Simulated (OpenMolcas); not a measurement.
**Run report: Co⁴⁺, multiconfigurational calculation**

- system: Co⁴⁺, among 5 point charges of −1.62 e at 1.98 Å, square pyramid (C4v), axial distortion 1.19, whose field is part of the energies.
- method: state-averaged SS-CASPT2, IPEA shift 0.25, imaginary shift 0.1 hartree, closed shells 3s 3p correlated, active space 5 electrons in the shell 3d, basis ANO-RCC-VDZP, DKH2 scalar Hamiltonian, spin-orbit coupling by RASSI with atomic mean-field integrals (OpenMolcas)

### Input
```
&GATEWAY
Coord
1

Co 0.0 0.0 0.0
Basis=ANO-RCC-VDZP
Group=NoSym
NoMove
AngMom=0.0 0.0 0.0
AMFI
XField
5 Angstrom 0
1.980000 0.000000 0.000000 -1.620000
0.000000 1.980000 0.000000 -1.620000
-1.980000 0.000000 0.000000 -1.620000
0.000000 -1.980000 0.000000 -1.620000
0.000000 0.000000 2.356200 -1.620000
&SEWARD
&RASSCF
FileOrb=start.orb
Symmetry=1
Spin=6
nActEl=5 0 0
Inactive=9
Ras2=5
CIRoot=1 1 1
SDav=1
CIMx=300
Iter=120 100
PrWF=0.3
OrbListing=Nothing
MaxOrb=0
>>> COPY $Project.JobIph JOB001
&RASSCF
FileOrb=start.orb
Symmetry=1
Spin=4
nActEl=5 0 0
Inactive=9
Ras2=5
CIRoot=24 24 1
SDav=24
CIMx=300
Iter=120 100
PrWF=0.3
OrbListing=Nothing
MaxOrb=0
>>> COPY $Project.JobIph JOB002
&RASSCF
FileOrb=start.orb
Symmetry=1
Spin=2
nActEl=5 0 0
Inactive=9
Ras2=5
CIRoot=75 75 1
SDav=75
CIMx=300
Iter=120 100
PrWF=0.3
OrbListing=Nothing
MaxOrb=0
>>> COPY $Project.JobIph JOB003
&RASSI
NrOfJobIphs=3 1 24 75
1
1 2 3 4 5 6 7 8 9 10 11 12 13 14 15 16 17 18 19 20 21 22 23 24
1 2 3 4 5 6 7 8 9 10 11 12 13 14 15 16 17 18 19 20 21 22 23 24 25 26 27
28 29 30 31 32 33 34 35 36 37 38 39 40 41 42 43 44 45 46 47 48 49 50 51
52 53 54 55 56 57 58 59 60 61 62 63 64 65 66 67 68 69 70 71 72 73 74 75
IphNames
JOB001
JOB002
JOB003
EJob
SpinOrbit
DIPRint=1.0
SOCoupling=1000.0
Subsets=2
Property=9
'ANGMOM' 1 'ANGMOM' 2 'ANGMOM' 3 'MLTPL  1' 1 'MLTPL  1' 2 'MLTPL  1' 3
'AMFI' 1 'AMFI' 2 'AMFI' 3
SOProperty=3
'ANGMOM' 1 'ANGMOM' 2 'ANGMOM' 3
>>> COPY JOB001 $Project.JobIph
&CASPT2
Multistate=1 1
Frozen=5
IPEA=0.25
Imaginary=0.1
MaxIter=60
WThr=0.0 0.3 0.05
PrWF=0.5
NoMix
>>> COPY JOB002 $Project.JobIph
&CASPT2
Multistate=24 1 2 3 4 5 6 7 8 9 10 11 12 13 14 15 16 17 18 19 20 21 22
23 24
NoMult
Frozen=5
IPEA=0.25
Imaginary=0.1
MaxIter=60
WThr=0.0 0.3 0.05
PrWF=0.5
NoMix
>>> COPY JOB003 $Project.JobIph
&CASPT2
Multistate=75 1 2 3 4 5 6 7 8 9 10 11 12 13 14 15 16 17 18 19 20 21 22
23 24 25 26 27 28 29 30 31 32 33 34 35 36 37 38 39 40 41 42 43 44 45 46
47 48 49 50 51 52 53 54 55 56 57 58 59 60 61 62 63 64 65 66 67 68 69 70
71 72 73 74 75
NoMult
Frozen=5
IPEA=0.25
Imaginary=0.1
MaxIter=60
WThr=0.0 0.3 0.05
PrWF=0.5
NoMix
```

The file start.orb holds starting orbitals from an earlier step. A driver script formed the levels outside the program, from RASSI's spin-orbit matrix and the CASPT2 energies (for multi-state variants, the effective Hamiltonian), averaged over the components of each term or state. The log and the time are those of the CASPT2 step.

Run as:
```bash
OMP_NUM_THREADS=1 MOLCAS_MEM=1689 MOLCAS_PROJECT=a pymolcas a.inp > a.log  # once for each step of the input, in one work folder
```

### The program's output (extracts)
```
--- CASPT2 ---
Orbital specifications:
      -----------------------

      Symmetry species                           1
                                                 a
      Frozen orbitals                            5
      Inactive orbitals                          4
      Active orbitals                            5
      Secondary orbitals                        20
      Deleted orbitals                           0
      Number of basis functions                 34
Type of calculation                        SS-CASPT2
      Fock operator                              state-specific
      IPEA shift                                 0.25
      Real shift                                 0.00
      Imaginary shift                            0.10
      The input orbitals will be transformed to quasi-canonical
Reference energy:       -1396.4218563351
      E2 (Non-variational):      -0.2482926271
      Shift correction:          -0.0000459787
      E2 (Variational):          -0.2483386059
      Total energy:           -1396.6701949410
      Residual norm:              0.0000002596
      Reference weight:           0.96897
      Contributions to the CASPT2 correlation energy
      Active & Virtual Only:         -0.0451873161
      One Inactive Excited:          -0.1311187520
      Two Inactive Excited:          -0.0719865591
::    CASPT2 Root  1     Total energy:  -1396.67019494
--- CASPT2 ---
Orbital specifications:
      -----------------------

      Symmetry species                           1
                                                 a
      Frozen orbitals                            5
      Inactive orbitals                          4
      Active orbitals                            5
      Secondary orbitals                        20
      Deleted orbitals                           0
      Number of basis functions                 34
Type of calculation                        SS-CASPT2
      Fock operator                              state-specific
      IPEA shift                                 0.25
      Real shift                                 0.00
      Imaginary shift                            0.10
      The input orbitals will be transformed to quasi-canonical
Reference energy:       -1396.2327910528
      E2 (Non-variational):      -0.2585993967
      Shift correction:          -0.0000521692
      E2 (Variational):          -0.2586515659
      Total energy:           -1396.4914426188
      Residual norm:              0.0000005376
      Reference weight:           0.96696
      Contributions to the CASPT2 correlation energy
      Active & Virtual Only:         -0.0480525889
      One Inactive Excited:          -0.1393511685
      Two Inactive Excited:          -0.0711956393
Reference energy:       -1396.2327910528
      E2 (Non-variational):      -0.2585993973
      Shift correction:          -0.0000521692
      E2 (Variational):          -0.2586515666
      Total energy:           -1396.4914426194
      Residual norm:              0.0000005376
      Reference weight:           0.96696
      Contributions to the CASPT2 correlation energy
      Active & Virtual Only:         -0.0480525905
      One Inactive Excited:          -0.1393511681
      Two Inactive Excited:          -0.0711956388
::    CASPT2 Root  1     Total energy:  -1396.49144262
::    CASPT2 Root  2     Total energy:  -1396.49144262
::    CASPT2 Root  3     Total energy:  -1396.49087248
::    CASPT2 Root  4     Total energy:  -1396.48964560
::    CASPT2 Root  5     Total energy:  -1396.48983673
::    CASPT2 Root  6     Total energy:  -1396.48983672
::    CASPT2 Root  7     Total energy:  -1396.48854084
::    CASPT2 Root  8     Total energy:  -1396.48821925
::    CASPT2 Root  9     Total energy:  -1396.48649859
::    CASPT2 Root 10     Total energy:  -1396.47554397
::    CASPT2 Root 11     Total energy:  -1396.47554397
::    CASPT2 Root 12     Total energy:  -1396.46579244
::    CASPT2 Root 13     Total energy:  -1396.45727547
::    CASPT2 Root 14     Total energy:  -1396.45564784
::    CASPT2 Root 15     Total energy:  -1396.44966135
::    CASPT2 Root 16     Total energy:  -1396.44654585
::    CASPT2 Root 17     Total energy:  -1396.44654586
::    CASPT2 Root 18     Total energy:  -1396.37348594
::    CASPT2 Root 19     Total energy:  -1396.37083451
::    CASPT2 Root 20     Total energy:  -1396.37083452
::    CASPT2 Root 21     Total energy:  -1396.36893758
::    CASPT2 Root 22     Total energy:  -1396.36584766
::    CASPT2 Root 23     Total energy:  -1396.36584766
::    CASPT2 Root 24     Total energy:  -1396.36247937
--- CASPT2 ---
Orbital specifications:
      -----------------------

      Symmetry species                           1
                                                 a
      Frozen orbitals                            5
      Inactive orbitals                          4
      Active orbitals                            5
      Secondary orbitals                        20
      Deleted orbitals                           0
      Number of basis functions                 34
Type of calculation                        SS-CASPT2
      Fock operator                              state-specific
      IPEA shift                                 0.25
      Real shift                                 0.00
      Imaginary shift                            0.10
      The input orbitals will be transformed to quasi-canonical
Reference energy:       -1396.1508386812
      E2 (Non-variational):      -0.2562255162
      Shift correction:          -0.0000504563
      E2 (Variational):          -0.2562759725
      Total energy:           -1396.4071146537
      Residual norm:              0.0000002682
      Reference weight:           0.96757
      Contributions to the CASPT2 correlation energy
      Active & Virtual Only:         -0.0451182461
      One Inactive Excited:          -0.1475302074
      Two Inactive Excited:          -0.0635770627
Reference energy:       -1396.1504335551
      E2 (Non-variational):      -0.2564589064
      Shift correction:          -0.0000507329
      E2 (Variational):          -0.2565096393
      Total energy:           -1396.4069431944
      Residual norm:              0.0000002943
      Reference weight:           0.96748
      Contributions to the CASPT2 correlation energy
      Active & Virtual Only:         -0.0451261579
      One Inactive Excited:          -0.1477832239
      Two Inactive Excited:          -0.0635495247
::    CASPT2 Root  1     Total energy:  -1396.40711465
::    CASPT2 Root  2     Total energy:  -1396.40694319
::    CASPT2 Root  3     Total energy:  -1396.40694319
::    CASPT2 Root  4     Total energy:  -1396.40594206
::    CASPT2 Root  5     Total energy:  -1396.40587097
::    CASPT2 Root  6     Total energy:  -1396.40569446
::    CASPT2 Root  7     Total energy:  -1396.40591657
::    CASPT2 Root  8     Total energy:  -1396.40591657
::    CASPT2 Root  9     Total energy:  -1396.40471426
::    CASPT2 Root 10     Total energy:  -1396.40444131
::    CASPT2 Root 11     Total energy:  -1396.40444131
::    CASPT2 Root 12     Total energy:  -1396.40543941
::    CASPT2 Root 13     Total energy:  -1396.40523749
::    CASPT2 Root 14     Total energy:  -1396.39444498
::    CASPT2 Root 15     Total energy:  -1396.39040323
::    CASPT2 Root 16     Total energy:  -1396.39040323
::    CASPT2 Root 17     Total energy:  -1396.38844850
::    CASPT2 Root 18     Total energy:  -1396.39075890
::    CASPT2 Root 19     Total energy:  -1396.38090764
::    CASPT2 Root 20     Total energy:  -1396.38173467
::    CASPT2 Root 21     Total energy:  -1396.38173467
::    CASPT2 Root 22     Total energy:  -1396.38058767
::    CASPT2 Root 23     Total energy:  -1396.38058767
::    CASPT2 Root 24     Total energy:  -1396.37688296
::    CASPT2 Root 25     Total energy:  -1396.37020292
::    CASPT2 Root 26     Total energy:  -1396.36339430
::    CASPT2 Root 27     Total energy:  -1396.36328292
::    CASPT2 Root 28     Total energy:  -1396.36328292
::    CASPT2 Root 29     Total energy:  -1396.36213641
::    CASPT2 Root 30     Total energy:  -1396.36162413
```

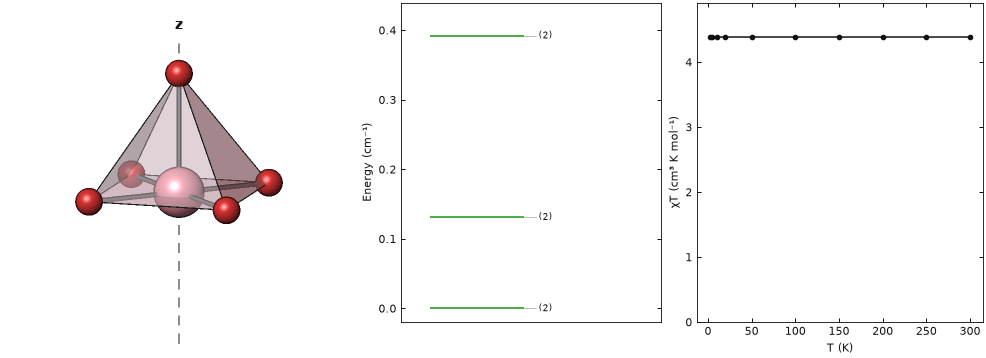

Figure 1. Co⁴⁺ (3d⁵) among 5 point charges of −1.62 e at 1.98 Å, arranged as: square pyramid (C4v), axial distortion 1.19, with its levels and susceptibility. Labels give the representation in O, Td, D4 or D3 as the site allows (double group for half-integer spin) where it could be assigned and, in brackets, the degeneracy; spin-free states, where drawn, share the zero of the spin-orbit levels. Powder susceptibility by Van Vleck's formula. The ground level is a Kramers doublet, 100 % from states of spin multiplicity 6. Its principal g values are 2.00, 6.01 and 6.01, easy-plane. The next level lies at 0.13 cm⁻¹. χT is 4.38 cm³ K mol⁻¹ at 2 K and 4.38 at 300 K, an effective moment of 5.92 μB.

### Results in brief

```
                                 quantity                      value
                                  outcome                  converged
      energy of the lowest spin-free term        −1396.67019 hartree
    energy of the lowest spin-orbit level        −1396.67045 hartree
                CASPT2 correlation energy            −0.2483 hartree
largest spread among components of a term                   0.0 cm⁻¹
                  lowest reference weight                      0.960
                                 hardware  1 CPU thread, shared host
                                wall time                       12 s
```

### Notes

Caveats: point charges lack covalency, field too small at true ligand charges; small active space favours high spin, ground spin may be wrong.
